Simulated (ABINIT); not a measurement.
# FeS2 (Marcasite): G0W0 with ABINIT, start to end, part 3 of 3

Wanted: ground state, empty states, screening and self-energy for FeS2 (Marcasite).

ABINIT 10.8.3; PBE and many-body steps on it, plane waves. Known limits of the many-body steps: not at the basis limit; no spin polarisation; d states lean on the start; coarse k mesh.

So far. Step 3 (Bands along the symmetry lines): The gap is 0.787 eV, −0.050 eV from the run before at this level. Step 4 (Empty states on the mesh, 4×2×4 mesh, 73 bands): On this mesh the gap is 0.829 eV.

The database entry behind the starting cell differs from later determinations by our own check (an axis about 0.6 % short against later determinations), so it need not match the best structure at ambient conditions.

## 5. Screening, 4×2×4 mesh, 67 bands, screening to 98 eV

The RPA dielectric matrix is built and inverted for each q.

This step: RPA screening on PBE, plane waves, norm-conserving pseudopotentials.

The input, run.abi:

```
acell 3*1.0 Angstrom
rprim 
  4.440000000000 0.000000000000 0.000000000000
  0.000000000000 5.390000000000 0.000000000000
  0.000000000000 0.000000000000 3.370000000000
ntypat 2
znucl 26 16
natom 6
typat 1 1 2 2 2 2
xred 
  0.000000000000 0.000000000000 0.000000000000
  0.500000000000 0.500000000000 0.500000000000
  0.203000000000 0.375000000000 0.000000000000
  0.297000000000 0.875000000000 0.500000000000
  0.797000000000 0.625000000000 0.000000000000
  0.703000000000 0.125000000000 0.500000000000
pp_dirpath "pseudos"
pseudos "Fe.upf, S.upf"
ecut 41
ngkpt 4 2 4
nshiftk 1
shiftk 0 0 0
kptopt 1
chksymbreak 0
istwfk *1
occopt 1
irdwfk 1
optdriver 3
nband 67
ecuteps 3.6
inclvkb 2
awtr 1
symchi 1
indata_prefix "in"
outdata_prefix "out"
tmpdata_prefix "tmp"
```

On the command line:

```sh
OMP_NUM_THREADS=1 mpirun -n 8 abinit run.abi > log
```

Numbers of over 12 decimals in the logs are rounded to 6 here.

Log:

```text
.Version 10.8.3 of ABINIT. v10.8.2 released Aug 2026.

 Symmetries : space group Pn n m (# 58); Bravais oP (primitive ortho.)
[... echo of the input left out ...]
== DATASET  1 ==================================================================
-   mpi_nproc: 8, omp_nthreads: 1 (-1 if OMP is not activated)

--- !DatasetInfo
iteration_state: {dtset: 1, }
dimensions: {natom: 6, nkpt: 18, mband: 67, nsppol: 1, nspinor: 1, nspden: 1, mpw: 6852, }
cutoff_energies: {ecut:  41.0, pawecutdg:  -1.0, }
electrons: {nelect:   5.60000000E+01, charge:   0.00000000E+00, occopt:   1.00000000E+00, tsmear:   1.00000000E-02, }

 SCREENING: Calculation of the susceptibility and dielectric matrices

 Based on a program developped by R.W. Godby, V. Olevano, G. Onida, and L. Reining.
 Incorporated in ABINIT by V. Olevano, G.-M. Rignanese, and M. Torrent.
.Using double precision arithmetic ; gwpc =  8

[... cell and pseudopotentials left out ...]
--------------------------------------------------------------------------------

 ==== K-mesh for the wavefunctions ====
 Number of points in the irreducible wedge :    18
[... list of points left out ...]
 Together with  8 symmetry operations and time-reversal symmetry
 yields    32 points in the full Brillouin Zone.

 ==== Q-mesh for the screening function ====
 Number of points in the irreducible wedge :    18
[... list of points left out ...]
 Together with  8 symmetry operations and time-reversal symmetry
 yields    32 points in the full Brillouin Zone.

 setmesh: FFT mesh size selected  =    32x   40x   24
          total number of points  =        30720

 vcoul_init : cutoff-mode = AUXILIARY_FUNCTION
 q-points for optical limit:   1
     1)      0.000010    0.000020    0.000030

- screening: taking advantage of time-reversal symmetry
- Maximum band index for partially occupied states nbvw = 28
- Remaining bands to be divided among processors   nbcw = 39
- Number of bands treated by each node ~4

 Number of electrons calculated from density =   56.0000; Expected =   56.0000
 average of density, n =  0.102894
 r_s =    1.3239
 omega_plasma =   30.9422 [eV]

 calculating chi0 at frequencies [eV] :
  1    0.000000E+00    0.000000E+00
  2    0.000000E+00    3.094215E+01

--------------------------------------------------------------------------------
  q-point number  1        q = ( 0.000000, 0.000000, 0.000000) [r.l.u.]
--------------------------------------------------------------------------------
[... chi0 elements left out ...]
 For q-point:  0.000010 0.000020 0.000030
  dielectric constant =  19.4535
  dielectric constant without local fields =  20.0482

  Average fulfillment of the sum rule on Im[epsilon] for q-point    1 :     33.11  [%]
[... wings left out ...]
  q-point number  2        q = ( 0.250000, 0.000000, 0.000000) [r.l.u.]
--------------------------------------------------------------------------------
[... chi0 elements left out ...]
  Average fulfillment of the sum rule on Im[epsilon] for q-point    2 :     47.51  [%]

 [... 16 further q-points ...]
```

Run time: 63 s. Hardware: 8 MPI ranks of Intel Xeon 6975P-C (Granite Rapids), shared host; peak memory 3.4 GiB.

Numbers from this step:

```yaml
eps_infinity_with_local_fields_on_this_mesh_along_the_program_s_q_direction: 19.45
the_same_without_local_fields: 20.05
plasma_frequency: 30.94 eV
plane_waves_in_the_screening_matrix: 179
```

Local fields lower ε∞ by 3 %. On a Γ-centred mesh this coarse the value itself is usually too large, while a short band sum pulls it down.

## 6. Self-energy, 4×2×4 mesh, 67 bands, screening to 98 eV

The self-energy is evaluated for the states that the input lists, and the levels follow from it, in one-shot runs by the linearised quasiparticle equation.

This step: G0W0 on PBE, plane waves, norm-conserving pseudopotentials.

run.abi: that of step 5 with these lines changed.

```diff
@@ -27,8 +27,19 @@
 irdwfk 1
-optdriver 3
+optdriver 4
 nband 67
+gwcalctyp 0
+ecutsigx 41
+symsigma 1
+nkptgw 3
+kptgw 
+  0.2500000000 0.0000000000 0.2500000000
+  0.0000000000 0.5000000000 0.5000000000
+  0.0000000000 0.0000000000 0.0000000000
+bdgw 
+  27 30
+  27 30
+  27 30
 ecuteps 3.6
-inclvkb 2
-awtr 1
-symchi 1
+irdscr 1
+ppmodel 1
 indata_prefix "in"
```

Log:

```text
.Version 10.8.3 of ABINIT. v10.8.2 released Aug 2026.

 Symmetries : space group Pn n m (# 58); Bravais oP (primitive ortho.)
[... echo of the input left out ...]
== DATASET  1 ==================================================================
-   mpi_nproc: 8, omp_nthreads: 1 (-1 if OMP is not activated)

--- !DatasetInfo
iteration_state: {dtset: 1, }
dimensions: {natom: 6, nkpt: 18, mband: 67, nsppol: 1, nspinor: 1, nspden: 1, mpw: 6852, }
cutoff_energies: {ecut:  41.0, pawecutdg:  -1.0, }
electrons: {nelect:   5.60000000E+01, charge:   0.00000000E+00, occopt:   1.00000000E+00, tsmear:   1.00000000E-02, }

 SIGMA: Calculation of the GW corrections

 Based on a program developped by R.W. Godby, V. Olevano, G. Onida, and L. Reining.
 Incorporated in ABINIT by V. Olevano, G.-M. Rignanese, and M. Torrent.
.Using double precision arithmetic ; gwpc =  8

[... cell and pseudopotentials left out ...]
--------------------------------------------------------------------------------

 ==== K-mesh for the wavefunctions ====
 Number of points in the irreducible wedge :    18
[... list of points left out ...]
 Together with  8 symmetry operations and time-reversal symmetry
 yields    32 points in the full Brillouin Zone.

 ==== Q-mesh for screening function ====
 Number of points in the irreducible wedge :    18
[... list of points left out ...]
 Together with  8 symmetry operations and time-reversal symmetry
 yields    32 points in the full Brillouin Zone.

 vcoul_init : cutoff-mode = AUXILIARY_FUNCTION
 q-points for optical limit:   1
     1)      0.000010    0.000020    0.000030
 setmesh: FFT mesh size selected  =    50x   60x   40
          total number of points  =       120000

 Number of electrons calculated from density =   56.0000; Expected =   56.0000
 average of density, n =  0.102894
 r_s =    1.3239
 omega_plasma =   30.9422 [eV]

 === KS Band Gaps ===
  >>>> For spin  1
   Minimum direct gap =   1.1713 [eV], located at k-point      :   0.0000  0.5000  0.5000
   Fundamental gap    =   0.8286 [eV], Top of valence bands at :   0.2500  0.0000  0.2500
                                       Bottom of conduction at :   0.0000  0.5000  0.5000
 SIGMA fundamental parameters:
 PLASMON POLE MODEL  1
 number of plane-waves for SigmaX                 6807
 number of plane-waves for SigmaC and W            179
 number of plane-waves for wavefunctions          6807
 number of bands                                    67
 number of independent spin polarizations            1
 number of spinorial components                      1
 number of k-points in IBZ                          18
 number of q-points in IBZ                          18
 number of symmetry operations                       8
 number of k-points in BZ                           32
 number of q-points in BZ                           32
 number of frequencies for dSigma/dE                 9
 frequency step for dSigma/dE [eV]                0.25
 number of omega for Sigma on real axis              0
 max omega for Sigma on real axis  [eV]           0.00
 zcut for avoiding poles [eV]                     0.10

 EPSILON^-1 parameters (SCR file):
 dimension of the eps^-1 matrix on file            179
 dimension of the eps^-1 matrix used               179
 number of plane-waves for wavefunctions          6807
 number of bands                                    67
 number of q-points in IBZ                          18
 number of frequencies                               2
 number of real frequencies                          1
 number of imag frequencies                          1

 matrix elements of self-energy operator (all in [eV])

 Perturbative Calculation

--- !SelfEnergy_ee
iteration_state: {dtset: 1, }
kpoint     : [   0.250,    0.000,    0.250, ]
spin       : 1
KS_gap     :    1.298
QP_gap     :    1.568
Delta_QP_KS:    0.270
data: !SigmaeeData |
     Band     E0 <VxcDFT>   SigX SigC(E0)      Z dSigC/dE  Sig(E)    E-E0       E
       27   9.233 -24.875 -29.276   5.960   0.717  -0.395 -23.757   1.118  10.351
       28   9.435 -25.348 -29.749   6.002   0.717  -0.395 -24.201   1.148  10.583
       29  10.734 -23.794 -17.869  -3.991   0.733  -0.365 -22.376   1.418  12.151
       30  11.092 -23.729 -18.619  -3.229   0.733  -0.365 -22.351   1.378  12.470

--- !SelfEnergy_ee
iteration_state: {dtset: 1, }
kpoint     : [   0.000,    0.500,    0.500, ]
spin       : 1
KS_gap     :    1.171
QP_gap     :    1.505
Delta_QP_KS:    0.334
data: !SigmaeeData |
     Band     E0 <VxcDFT>   SigX SigC(E0)      Z dSigC/dE  Sig(E)    E-E0       E
       27   9.093 -27.107 -32.630   7.288   0.699  -0.430 -25.873   1.234  10.327
       28   9.093 -27.107 -32.630   7.288   0.699  -0.430 -25.873   1.234  10.327
       29  10.264 -26.782 -21.223  -3.375   0.718  -0.393 -25.214   1.568  11.832
       30  10.264 -26.782 -21.223  -3.375   0.718  -0.393 -25.214   1.568  11.832

--- !SelfEnergy_ee
iteration_state: {dtset: 1, }
kpoint     : [   0.000,    0.000,    0.000, ]
spin       : 1
KS_gap     :    1.658
QP_gap     :    1.209
Delta_QP_KS:   -0.449
data: !SigmaeeData |
     Band     E0 <VxcDFT>   SigX SigC(E0)      Z dSigC/dE  Sig(E)    E-E0       E
       27   8.678 -26.408 -30.502   5.861   0.704  -0.421 -25.164   1.244   9.921
       28   8.927 -25.539 -27.685   3.869   0.717  -0.395 -24.304   1.235  10.162
       29  10.585 -13.297  -9.661  -2.642   0.791  -0.265 -12.511   0.786  11.371
       30  10.849 -26.694 -22.250  -2.350   0.719  -0.391 -25.188   1.506  12.355

== END DATASET(S) ==============================================================
================================================================================

 -outvars: echo values of variables after computation  --------
           etotal      0.0000000000E+00
            nband          67
             nkpt          18
          spgroup          58
 [... the other variables as echoed above ...]

 Calculation completed.
```

Run time: 7.8 s. Hardware: 8 MPI ranks; peak memory 2.4 GiB.

This step gave:

* G0W0 gap on the points computed: 0.7880 eV
* starting gap on the mesh: 0.8286 eV
* k of the valence top: 0.25, 0, 0.25
* k of the conduction bottom: 0, 0, 0
* Z at the valence top: 0.717
* Z at the conduction bottom: 0.791
* least direct G0W0 gap on the computed points: 1.209 eV

The gap on the mesh goes from 0.83 eV to 0.79 eV, a correction of −0.04 eV.

Limits: finite bands, cutoff and mesh; no spin polarisation; d states lean on the start; coarse k mesh. v1 is the top filled band, c1 the lowest empty one. Levels before and after the correction, in eV, zero at the valence-band top of each column:

```tsv
	conduction bottom	valence top
Kohn-Sham	0.83	0.00
G0W0	0.79	0.00
```

```tsv
	level	energy (eV)
Kohn-Sham	(0.25 0 0.25) v2	-0.202
Kohn-Sham	(0.25 0 0.25) v1	0.000
Kohn-Sham	(0.25 0 0.25) c1	1.298
Kohn-Sham	(0.25 0 0.25) c2	1.657
Kohn-Sham	Γ v2	-0.758
Kohn-Sham	Γ v1	-0.508
Kohn-Sham	Γ c1	1.150
Kohn-Sham	Γ c2	1.414
G0W0	(0.25 0 0.25) v2	-0.232
G0W0	(0.25 0 0.25) v1	0.000
G0W0	(0.25 0 0.25) c1	1.568
G0W0	(0.25 0 0.25) c2	1.887
G0W0	Γ v2	-0.662
G0W0	Γ v1	-0.421
G0W0	Γ c1	0.788
G0W0	Γ c2	1.772
```

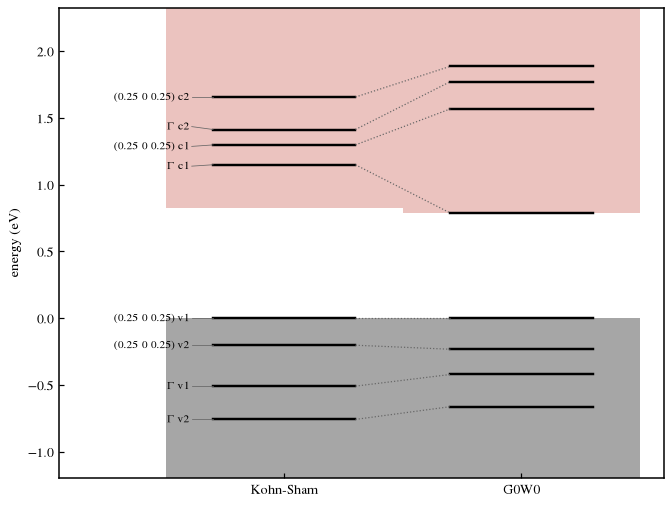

Levels before and after the correction. Shaded: valence and conduction bands.

## 7. Where the time went

Times are wall times on 8 MPI ranks of Intel Xeon 6975P-C (Granite Rapids), shared host, good to a factor of about two.

```tsv
step	time	share	memory (GiB)
ground state	69 s	29 %	0.9
bands along the symmetry lines	65 s	27 %	0.99
empty states on the mesh	33 s	14 %	0.75
screening	63 s	27 %	3.4
self-energy	7.8 s	3 %	2.4
```

## 8. Summary of results

- PBE gap: 0.79 eV, indirect
- G0W0 gap on the mesh: 0.79 eV
- G0W0 gap over the zone (rigid shift): 0.75 eV
- GW settings: 4×2×4 mesh, 67 bands, screening to 98 eV, Godby-Needs plasmon pole
- known limits: not at the basis limit; no spin polarisation; d states lean on the start; coarse k mesh

G0W0 moves the gap on the mesh from 0.83 eV to 0.79 eV (−0.04 eV), with Z of 0.72 and 0.79 at the edges. The mesh misses the band edges by 0.04 eV in all; a rigid shift gives 0.75 eV for the zone. Local fields lower the RPA ε∞ on this mesh from 20.05 to 19.45; a Γ-centred mesh this coarse tends to raise both, most where the direct gap is narrow, while a short band sum lowers them. Only 3 of the mesh's irreducible points were corrected, so a valley elsewhere could overtake. Bands and cutoff are finite, so the gap is not at the basis limit. The miss can reach some tenths of an eV and take either sign; the mesh is an error of its own. In the G0W0 run levels were corrected at 3 k points alone, so a gap called «on the mesh» is the least over those, and an edge elsewhere would be missed. The 4×2×4 mesh is coarse for this cell, which bears on the long-range parts of exchange and screening. The runs have no spin polarisation. For a closed low-spin shell that is the natural state; where a d or f shell is open it is a constraint, and the gap is then not the crystal's own. With d states at the gap, one-shot GW leans hard on its start.

[Paths, hosts, dates, memory and timing lines, banners, echoed tables and standing remarks are left out of the program output.]

[Logs are printed without paths, hosts, clocks, repeated set-up lines and the standing remarks that a program may print on its own settings, such as how far it seeks lower states.]

[Runs of the session that timed out or met a known fault of the program may be left out.]

[Hosts, paths, dates, database ids (printed as entryN), source tags and the programs' standing remarks are cut or masked in the printed files.]

[G0W0 gaps are taken among the corrected bands and points alone; a level outside them can change the order at an edge.]

[Where the unnamed code stands beside ABINIT at settings called matched, ABINIT's density can come from a denser mesh and the files from another edition; pairs whose starting gaps differed by over 0.03 eV were left out, so agreement reads better than it is.]
